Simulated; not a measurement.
# Relaxation around Br on the O site in ZnO

Br on the O site in ZnO, a crystal with space group P6₃mc: neutral, in a supercell of 72 atoms whose total spin moment was set to 1 μB. The atoms were relaxed with r²SCAN.

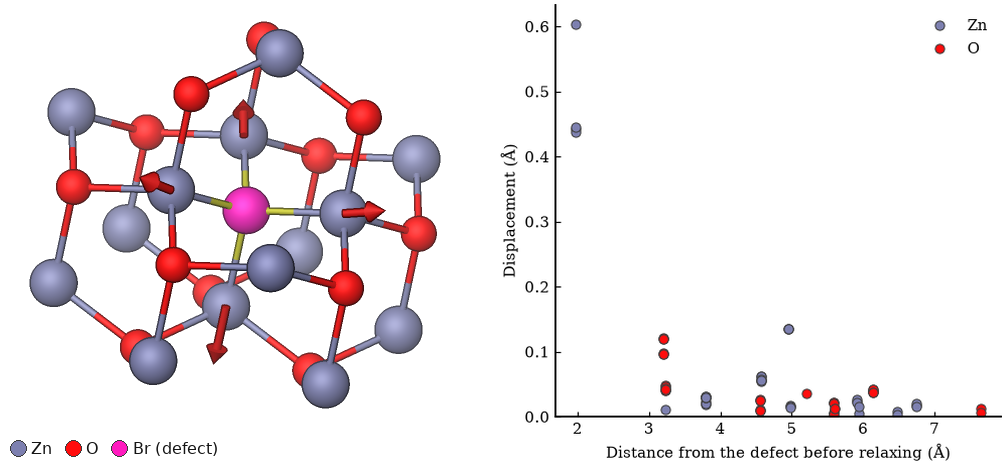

Left: the surroundings of the defect before relaxing, with arrows 2 times as long as the displacements. Right: how far each other atom moves.

The nearest neighbours of the Br atom are four Zn. Their distance from it grows from 1.97 to 2.45 Å on average. They don't all do so alike: afterwards they lie between 2.44 and 2.50 Å away. The largest displacement of another atom is 0.60 Å; beyond 4.9 Å, half the shortest distance between a defect and its periodic image, no atom moves by more than 0.14 Å.

Measured cost: 9 min on 4 threads of Arm Neoverse V1, shared host (relaxation of atoms, r2SCAN, spin-polarised, Zn36BrO35, 72 atoms, k-mesh 1×1×1, cutoff 500 eV).
